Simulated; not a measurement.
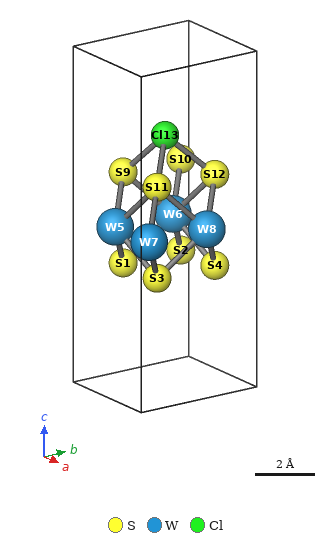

*The starting structure (ball-and-stick view of the cell of the calculation, with the vacuum cut short, seen slightly off an axis; atoms are numbered from 1 in the order of the input). An atom can appear more than once, as a periodic image.*

**Run report: W$_{4}$S$_{8}$Cl, geometry relaxation (part 1 of 3)**

- system: W$_{4}$S$_{8}$Cl (slab, 13 atoms in the cell)
- method: DFT PBE+D3(BJ), scalar-relativistic, plane waves, PAW, PAW set soft_1, spin-polarised

The structure derives from an entry of the Crystallography Open Database. The input holds or restrains some coordinates. Forces given for the steps count only the free coordinates. Figures and captions count atoms from 1; the log counts them from 0 in places.

**Input file**
```yaml
crystal:
  lattice:
    - [6.3190915435, 0.0, 0.0]
    - [-3.1595457717, 5.4724938055, 0.0]
    - [0.0, 0.0, 18.6521288227]
  atoms:
    - { symbol: S, position: [0.1666666667, 0.3333333333, 0.2144527329] }
    - { symbol: S, position: [0.1666666667, 0.8333333333, 0.2144527329] }
    - { symbol: S, position: [0.6666666667, 0.3333333333, 0.2144527329] }
    - { symbol: S, position: [0.6666666667, 0.8333333333, 0.2144527329] }
    - { symbol: W, position: [0.3333333333, 0.1666666667, 0.2989505585] }
    - { symbol: W, position: [0.3333333333, 0.6666666667, 0.2989505585] }
    - { symbol: W, position: [0.8333333333, 0.1666666667, 0.2989505585] }
    - { symbol: W, position: [0.8333333333, 0.6666666667, 0.2989505585] }
    - { symbol: S, position: [0.1666666667, 0.3333333333, 0.383448393] }
    - { symbol: S, position: [0.1666666667, 0.8333333333, 0.383448393] }
    - { symbol: S, position: [0.6666666667, 0.3333333333, 0.383448393] }
    - { symbol: S, position: [0.6666666667, 0.8333333333, 0.383448393] }
    - { symbol: Cl, position: [0.5, 0.5, 0.4625846088], spin: 1.0 }
basis:
  ecutwfc: 420
kpoints:
  mp_grid: { grid: [6, 6, 1] }
hamiltonian:
  xc: pbe
  pseudopotentials: { kind: paw, paw: { folder: soft_1 } }
  dispersion: d3bj
scf:
  occupations: { method: gaussian, width: 0.05 }
output:
  forces: true
  eigenvalues: true
  populations: true
magnetization:
  spin_polarized: true
relax:
  adjacent_minimum: "off"
  f_tol: 0.025
  max_steps: 16
  constraints:
    - { sites: [0, 1, 2, 3, 4, 5, 6, 7, 8, 9, 10, 11] }
    - { sites: [12], fix: xy }
efield:
  axis: 3
  dipole_correction: true
  ramp_width: 0.04
```

Command:
```bash
dft run input.yaml --threads 4 --pin off --max-ram 12288MiB --backend cpu --events-out ev --progress --plain --runs-dir out
```

**Log**
```
Engine: dft, aarch64-unknown-linux-gnu
Pseudopotentials: kind: paw
Pseudopotential: S, paw, valence charge 6, recommended cutoff 420 eV (normal), [file]
Pseudopotential: W, paw, valence charge 14, recommended cutoff 420 eV (normal), [file]
Pseudopotential: Cl, paw, valence charge 7, recommended cutoff 420 eV (normal), [file]
Functional definition: PBE
  parameter kappa = 0.804
  parameter beta = 0.06672455060314922
  exchange = pbe_x(kappa = kappa, mu = beta*pi^2/3)
  correlation = pbe_c(beta = beta)
Crystal: 13 atoms, lattice volume = 645.013 Å³
Basis set: ecut = 420 eV, 12639 PW (Γ), exchange–correlation on 90×90×250 points (8 copies of the dense FFT grid, shifted against one another)
Bands: 69, of which v1, the nominal top of the filled ones, is band 56 counted from 1 (55 counted from 0)
Symmetry: 6 space group operations
k-points: 7 of 36 (time reversal used)
Non-local potential: S, projectors of the file, l = 0: 2, l = 1: 2, l = 2: 1
Non-local potential: W, projectors of the file, l = 0: 3, l = 1: 2, l = 2: 2, l = 3: 1
Non-local potential: Cl, projectors of the file, l = 0: 2, l = 1: 2, l = 2: 1
PAW form: soft (Blöchl's): semilocal exchange-correlation on the pseudo side does not see the compensation charge
PAW one-centre angular grid: S, 110 points (default); XC on 64 Gauss nodes
PAW one-centre angular grid: W, 590 points (default); XC on 64 Gauss nodes
PAW one-centre angular grid: Cl, 110 points (default); XC on 64 Gauss nodes
Initial density: superposition of atomic densities (neutral atoms: chi_scale 0, normalization atom)
Starting moments: Σ|m| = 1 μB on 1 of 13 sites
Initial wavefunctions: pseudopotential atomic-orbital guess
Functional: x = pbe(κ = 0.804, μ = 0.2195149727645171), c = pbe(β = 0.06672455060314922)
SCF iter   1: F=—  HF=-49852.187836 eV  |F-HF|=—  |Δ(HF+E_count)|=         —  Δρ=1.37e-2 (↑1.36e-2 ↓1.37e-2)  dr2=5.52e0  dr2_m=5.89e-2  M=1.000 μB ∫|m|=1.020 μB  β_m=1.00  ethr=3.10e-3  p=-0.000 e·Å  D=-4.42e-7 V/Å  ΔV_dip=0.00 eV  dr2_dipole=3.37e-2  V_vac-E_F(+/−)=6.51/6.51 eV  ⟨swp⟩=12.2  Hψ=5635  notcnv=0
Mixer restart at iter 1: flushing history
efield: sawtooth ramp at fractional position 0.8185 (placed from the atoms, in the widest stretch of the axis that holds none; the zero of the levels goes with the place), width 0.0400; the density the first Hamiltonian is built on has a dipole p = -0.000 e·Å; the dipole correction subtracts the counter field D = -4.42e-7 V/Å, which shifts the + side's vacuum level by +0.00 eV against the − side's; the planar-averaged density in the ramp window peaks in size at 4.9e-7 e/Å³
preconditioner: auto → Resta (q_TF=auto, 2.035 Å⁻¹)  ε∞=3.2  [insulator: Δε(μ)=0.102 eV  Ē_g=8.798 eV  σ=0.050 eV  W_gap=0.84  n_scr=84 (ndim 8)  ℏωp=13.0 eV  f_vac=0.611  D(μ)=0.33/eV (n_scr^D=0)  ε∞_Penn≈3.2  vacuum switching on, ρ_ref=5.6e-3 e/Å³]
spin=Collinear: Resta preconditioning applied to the charge; magnetization (m = ρ↑ − ρ↓) channel mixes plain (no charge-response kernel on spin).
SCF iter   2: F=—  HF=-49851.212858 eV  |F-HF|=—  |Δ(HF+E_count)|=   9.75e-1  Δρ=8.53e-3 (↑8.33e-3 ↓8.53e-3)  dr2=2.02e0  dr2_m=4.20e-3  M=1.000 μB ∫|m|=1.028 μB  β_m=1.00  ethr=3.10e-3  p=0.044 e·Å  D=1.24e-2 V/Å  ΔV_dip=-0.23 eV  dr2_dipole=1.56e-2  V_vac-E_F(+/−)=6.18/6.42 eV  ⟨swp⟩=3.0  Hψ=1683  notcnv=0  defer=85  κ⁻¹=1.0e0(r=1)
density mixer auto → broyden: gapped, with many states about μ (density of states about μ 0.58 of a free-electron gas's, 84 screened modes)
SCF iter   3: F=—  HF=-49850.890162 eV  |F-HF|=—  |Δ(HF+E_count)|=   3.23e-1  Δρ=4.39e-3 (↑4.36e-3 ↓4.39e-3)  dr2=4.40e-1  dr2_m=1.61e-4  M=0.999 μB ∫|m|=1.033 μB  β_m=1.00  ethr=1.82e-3  p=-0.018 e·Å  D=-4.95e-3 V/Å  ΔV_dip=0.09 eV  dr2_dipole=2.85e-4  V_vac-E_F(+/−)=6.07/5.97 eV  ⟨swp⟩=2.9  Hψ=1585  notcnv=0  defer=85  κ⁻¹=3.0e-1(r=2)
SCF iter   4: F=—  HF=-49850.870022 eV  |F-HF|=—  |Δ(HF+E_count)|=   2.01e-2  Δρ=2.15e-3 (↑2.04e-3 ↓2.15e-3)  dr2=9.33e-2  dr2_m=3.41e-4  M=0.986 μB ∫|m|=1.016 μB  β_m=1.00  ethr=3.97e-4  p=-0.034 e·Å  D=-9.62e-3 V/Å  ΔV_dip=0.18 eV  dr2_dipole=8.26e-3  V_vac-E_F(+/−)=5.94/5.76 eV  ⟨swp⟩=3.9  Hψ=1946  notcnv=0  defer=82  κ⁻¹=4.9e-2(r=3)
SCF iter   5: F=—  HF=-49850.889780 eV  |F-HF|=—  |Δ(HF+E_count)|=         —  Δρ=1.30e-3 (↑1.25e-3 ↓1.30e-3)  dr2=3.37e-2  dr2_m=1.15e-4  M=0.982 μB ∫|m|=1.008 μB  β_m=1.00  ethr=8.40e-5  p=-0.066 e·Å  D=-1.85e-2 V/Å  ΔV_dip=0.34 eV  dr2_dipole=7.18e-4  V_vac-E_F(+/−)=6.01/5.66 eV  ⟨swp⟩=2.1  Hψ=1178  notcnv=0  defer=81  κ⁻¹=4.9e-2(r=3)
SCF iter   6: F=—  HF=-49850.888556 eV  |F-HF|=—  |Δ(HF+E_count)|=   1.22e-3  Δρ=7.86e-4 (↑7.86e-4 ↓7.71e-4)  dr2=1.28e-2  dr2_m=1.28e-5  M=0.988 μB ∫|m|=1.013 μB  β_m=1.00  ethr=3.04e-5  p=-0.081 e·Å  D=-2.26e-2 V/Å  ΔV_dip=0.42 eV  dr2_dipole=3.69e-7  V_vac-E_F(+/−)=6.03/5.61 eV  ⟨swp⟩=2.0  Hψ=1105  notcnv=0  defer=81  κ⁻¹=3.5e-3(r=4)
SCF iter   7: F=—  HF=-49850.886626 eV  |F-HF|=—  |Δ(HF+E_count)|=   1.93e-3  Δρ=3.00e-4 (↑2.57e-4 ↓3.00e-4)  dr2=2.06e-3  dr2_m=2.13e-5  M=0.992 μB ∫|m|=1.017 μB  β_m=1.00  ethr=1.15e-5  p=-0.093 e·Å  D=-2.60e-2 V/Å  ΔV_dip=0.49 eV  dr2_dipole=2.17e-5  V_vac-E_F(+/−)=6.04/5.55 eV  ⟨swp⟩=2.1  Hψ=1491  notcnv=0  defer=81  κ⁻¹=9.6e-5(r=5)
SCF iter   8: F=—  HF=-49850.887678 eV  |F-HF|=—  |Δ(HF+E_count)|=   1.05e-3  Δρ=1.05e-4 (↑9.91e-5 ↓1.05e-4)  dr2=3.22e-4  dr2_m=7.58e-6  M=0.992 μB ∫|m|=1.017 μB  β_m=1.00  ethr=1.85e-6  p=-0.092 e·Å  D=-2.57e-2 V/Å  ΔV_dip=0.48 eV  dr2_dipole=6.57e-7  V_vac-E_F(+/−)=6.01/5.53 eV  ⟨swp⟩=2.6  Hψ=1574  notcnv=0  defer=81  κ⁻¹=4.1e-5(r=6)
SCF iter   9: F=—  HF=-49850.887764 eV  |F-HF|=—  |Δ(HF+E_count)|=   8.63e-5  Δρ=6.40e-5 (↑6.08e-5 ↓6.40e-5)  dr2=8.18e-5  dr2_m=2.15e-6  M=0.992 μB ∫|m|=1.017 μB  β_m=1.00  ethr=2.90e-7  p=-0.093 e·Å  D=-2.60e-2 V/Å  ΔV_dip=0.49 eV  dr2_dipole=4.30e-6  V_vac-E_F(+/−)=6.01/5.52 eV  ⟨swp⟩=2.5  Hψ=1553  notcnv=0  defer=81  κ⁻¹=1.3e-5(r=7)
SCF iter  10: F=—  HF=-49850.887774 eV  |F-HF|=—  |Δ(HF+E_count)|=   9.81e-6  Δρ=4.08e-5 (↑3.58e-5 ↓4.08e-5)  dr2=3.73e-5  dr2_m=6.05e-7  M=0.992 μB ∫|m|=1.017 μB  β_m=1.00  ethr=7.37e-8  p=-0.094 e·Å  D=-2.64e-2 V/Å  ΔV_dip=0.49 eV  dr2_dipole=6.28e-7  V_vac-E_F(+/−)=6.01/5.52 eV  ⟨swp⟩=2.0  Hψ=1465  notcnv=0  defer=81  κ⁻¹=3.8e-6(r=8)
SCF iter  11: F=—  HF=-49850.887785 eV  |F-HF|=—  |Δ(HF+E_count)|=   1.06e-5  Δρ=1.13e-5 (↑1.13e-5 ↓9.90e-6)  dr2=3.38e-6  dr2_m=9.31e-8  M=0.992 μB ∫|m|=1.017 μB  β_m=1.00  ethr=3.36e-8  p=-0.094 e·Å  D=-2.63e-2 V/Å  ΔV_dip=0.49 eV  dr2_dipole=2.18e-7  V_vac-E_F(+/−)=6.00/5.51 eV  ⟨swp⟩=2.1  Hψ=1368  notcnv=0  defer=81  κ⁻¹=1.8e-6(r=8)
SCF iter  12: F=-49850.887785 eV  HF=-49850.887785 eV  |F-HF|=9.13e-8  |Δ(HF+E_count)|=   1.83e-7  Δρ=6.72e-6 (↑6.72e-6 ↓6.12e-6)  dr2=8.96e-7  dr2_m=9.86e-9  M=0.992 μB ∫|m|=1.017 μB  ethr=3.05e-9  p=-0.094 e·Å  D=-2.63e-2 V/Å  ΔV_dip=0.49 eV  dr2_dipole=4.98e-9  V_vac-E_F(+/−)=6.00/5.51 eV  ⟨swp⟩=13.0  Hψ=4344  notcnv=0
SCF 1 converged in 12 iterations: F = -49850.887785 eV  dr2 = 8.96e-7
  greatest PAW one-centre occupation: 0.999 electrons in one spin orbital (limit 2), on the W atom at site 6 (counted from 0), in its partial waves of l = 0
relax step   1: F+E_penalty+E_count = -49850.88778465 eV  Δ(F+E_penalty+E_count) = +0.000e0 eV  max|allowed force component| = 5.220e0 eV/Å  Δτ_max = 0.0000 Å  (12 SCF iters, dr2 threshold 1.56e-5 eV, accepted)
Initial density: handed on by an earlier stage of this run
Starting moments: Σ|m| = 1 μB on 1 of 13 sites; this step starts from the density that it was given
Initial wavefunctions: those handed on with the density
iter 1 solved again at ethr=2.56e-4 eV; its pass at ethr=3.10e-3 eV (dr2=2.84e-1 eV) is discarded
SCF iter   1: F=—  HF=-49851.743577 eV  |F-HF|=—  |Δ(HF+E_count)|=         —  Δρ=2.64e-3 (↑1.27e-3 ↓2.64e-3)  dr2=3.08e-1  dr2_m=1.03e-2  M=0.901 μB ∫|m|=0.938 μB  β_m=1.00  ethr=2.56e-4  p=-0.094 e·Å  D=-2.63e-2 V/Å  ΔV_dip=0.49 eV  dr2_dipole=6.41e-2  V_vac-E_F(+/−)=6.11/5.61 eV  ⟨swp⟩=2.1  Hψ=3307  notcnv=0  defer=78
efield: sawtooth ramp at fractional position 0.8185 (handed on by an earlier solve), width 0.0400; the density the first Hamiltonian is built on has a dipole p = -0.094 e·Å; the dipole correction subtracts the counter field D = -2.63e-2 V/Å, which shifts the + side's vacuum level by +0.49 eV against the − side's; the planar-averaged density in the ramp window peaks in size at 4.6e-7 e/Å³
preconditioner: auto → Resta (q_TF=auto, 2.035 Å⁻¹)  ε∞=3.3  [insulator: Δε(μ)=0.072 eV  Ē_g=8.489 eV  σ=0.050 eV  W_gap=0.61  n_scr=84 (ndim 8)  ℏωp=13.0 eV  f_vac=0.616  D(μ)=3.23/eV (n_scr^D=4)  ε∞_Penn≈3.3  vacuum switching on, ρ_ref=5.2e-3 e/Å³]
spin=Collinear: Resta preconditioning applied to the charge; magnetization (m = ρ↑ − ρ↓) channel mixes plain (no charge-response kernel on spin).
SCF iter   2: F=—  HF=-49851.723349 eV  |F-HF|=—  |Δ(HF+E_count)|=   2.02e-2  Δρ=9.50e-4 (↑8.11e-4 ↓9.50e-4)  dr2=4.95e-2  dr2_m=4.53e-4  M=0.942 μB ∫|m|=0.969 μB  β_m=1.00  ethr=2.56e-4  p=-0.165 e·Å  D=-4.64e-2 V/Å  ΔV_dip=0.87 eV  dr2_dipole=2.88e-3  V_vac-E_F(+/−)=6.39/5.52 eV  ⟨swp⟩=3.0  Hψ=1545  notcnv=0  defer=78  κ⁻¹=1.0e0(r=1)
density mixer auto → broyden: gapped, with many states about μ (density of states about μ 0.64 of a free-electron gas's, 84 screened modes)
SCF iter   3: F=—  HF=-49851.719831 eV  |F-HF|=—  |Δ(HF+E_count)|=   3.52e-3  Δρ=5.67e-4 (↑4.68e-4 ↓5.67e-4)  dr2=9.50e-3  dr2_m=8.78e-5  M=0.952 μB ∫|m|=0.978 μB  β_m=1.00  ethr=4.46e-5  p=-0.157 e·Å  D=-4.41e-2 V/Å  ΔV_dip=0.82 eV  dr2_dipole=5.25e-4  V_vac-E_F(+/−)=6.38/5.56 eV  ⟨swp⟩=1.9  Hψ=1292  notcnv=0  defer=78  κ⁻¹=2.2e-2(r=2)
SCF iter   4: F=—  HF=-49851.718749 eV  |F-HF|=—  |Δ(HF+E_count)|=   1.08e-3  Δρ=3.07e-4 (↑2.62e-4 ↓3.07e-4)  dr2=1.93e-3  dr2_m=3.22e-5  M=0.971 μB ∫|m|=0.998 μB  β_m=1.00  ethr=8.56e-6  p=-0.169 e·Å  D=-4.73e-2 V/Å  ΔV_dip=0.88 eV  dr2_dipole=9.36e-6  V_vac-E_F(+/−)=6.43/5.55 eV  ⟨swp⟩=2.4  Hψ=1453  notcnv=0  defer=78  κ⁻¹=2.7e-3(r=3)
SCF iter   5: F=—  HF=-49851.720330 eV  |F-HF|=—  |Δ(HF+E_count)|=   1.58e-3  Δρ=1.76e-4 (↑1.55e-4 ↓1.76e-4)  dr2=7.27e-4  dr2_m=4.84e-6  M=0.976 μB ∫|m|=1.004 μB  β_m=1.00  ethr=1.73e-6  p=-0.168 e·Å  D=-4.72e-2 V/Å  ΔV_dip=0.88 eV  dr2_dipole=1.23e-5  V_vac-E_F(+/−)=6.43/5.55 eV  ⟨swp⟩=2.0  Hψ=1540  notcnv=0  defer=78  κ⁻¹=4.7e-4(r=4)
SCF iter   6: F=—  HF=-49851.721334 eV  |F-HF|=—  |Δ(HF+E_count)|=   1.00e-3  Δρ=5.16e-5 (↑5.16e-5 ↓5.16e-5)  dr2=4.35e-5  dr2_m=2.18e-6  M=0.979 μB ∫|m|=1.007 μB  β_m=1.00  ethr=6.55e-7  p=-0.166 e·Å  D=-4.65e-2 V/Å  ΔV_dip=0.87 eV  dr2_dipole=1.06e-7  V_vac-E_F(+/−)=6.42/5.55 eV  ⟨swp⟩=2.9  Hψ=1596  notcnv=0  defer=78  κ⁻¹=5.5e-5(r=5)
SCF iter   7: F=-49851.721355 eV  HF=-49851.721353 eV  |F-HF|=2.45e-6  |Δ(HF+E_count)|=   1.86e-5  Δρ=3.11e-5 (↑2.95e-5 ↓3.11e-5)  dr2=1.58e-5  dr2_m=1.14e-7  M=0.978 μB ∫|m|=1.006 μB  ethr=3.92e-8  p=-0.165 e·Å  D=-4.64e-2 V/Å  ΔV_dip=0.87 eV  dr2_dipole=1.57e-7  V_vac-E_F(+/−)=6.41/5.55 eV  ⟨swp⟩=13.9  Hψ=4957  notcnv=0
SCF 2 converged in 7 iterations: F = -49851.721355 eV  dr2 = 1.58e-5
relax step   2: F+E_penalty+E_count = -49851.72135507 eV  Δ(F+E_penalty+E_count) = -8.336e-1 eV  max|allowed force component| = 3.371e0 eV/Å  Δτ_max = 0.1950 Å  (7 SCF iters, dr2 threshold 1.00e-4 eV, accepted)
[... from here on the SCF iterations and repeated set-up lines of each step are left out, up to the last step ...]
SCF 3 converged in 9 iterations: F = -49852.246331 eV  dr2 = 1.38e-6
relax step   3: F+E_penalty+E_count = -49852.24633058 eV  Δ(F+E_penalty+E_count) = -5.250e-1 eV  max|allowed force component| = 1.965e0 eV/Å  Δτ_max = 0.2000 Å  (9 SCF iters, dr2 threshold 1.00e-4 eV, accepted)
SCF 4 converged in 9 iterations: F = -49852.512357 eV  dr2 = 1.08e-7
relax step   4: F+E_penalty+E_count = -49852.51235662 eV  Δ(F+E_penalty+E_count) = -2.660e-1 eV  max|allowed force component| = 8.335e-1 eV/Å  Δτ_max = 0.1950 Å  (9 SCF iters, dr2 threshold 1.00e-4 eV, accepted)
SCF 5 converged in 23 iterations: F = -49852.598142 eV  dr2 = 2.68e-5
```

Run time: the PBE+D3(BJ) relaxation behind this (13 atoms in its input) took 2.3 min (wall time) on 4 threads of Arm Neoverse V2, with a peak memory of 1.5 GiB. The host was shared with other jobs. The program was a development build.
